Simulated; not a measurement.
# Where the states of SnF₄ lie

SnF₄ (space group C2/c, No. 15); a = 11.639 Å, b = 5.045 Å, c = 5.046 Å and β = 112.8°. An r²SCAN calculation by the program (a plane-wave cutoff of 500 eV and 6 × 6 × 6 k-points); the density of states was taken on 10 × 10 × 8 k-points. The curves are smoothed (Gaussian, σ = 0.1 eV). Zero is the top of the valence band.

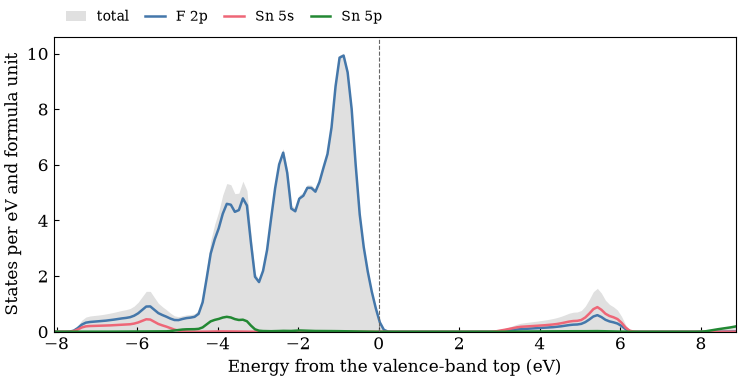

**What are the lowest empty states made of?** A mix of Sn 5s (57 %) and F 2p (32 %), counted over 1.5 eV from the edge.

**Which shell makes up most of the top of the valence band?** F 2p alone, counted over the uppermost 1 eV.

**Where in the plot is the highest peak of filled states, and what makes it?** Near −0.9 eV; F 2p alone.

r²SCAN as a rule gives too small a gap. Whether SnF₄ takes this structure at room conditions isn't tested here.

Cost of the run (SCF, fields at the nuclei and DOS, r2SCAN, SnF4, 10 atoms, k-mesh 6×6×6, cutoff 500 eV, dense mesh 10×10×8): 21 s of wall time on 4 threads of Intel Xeon 6975P-C (Granite Rapids), shared host.
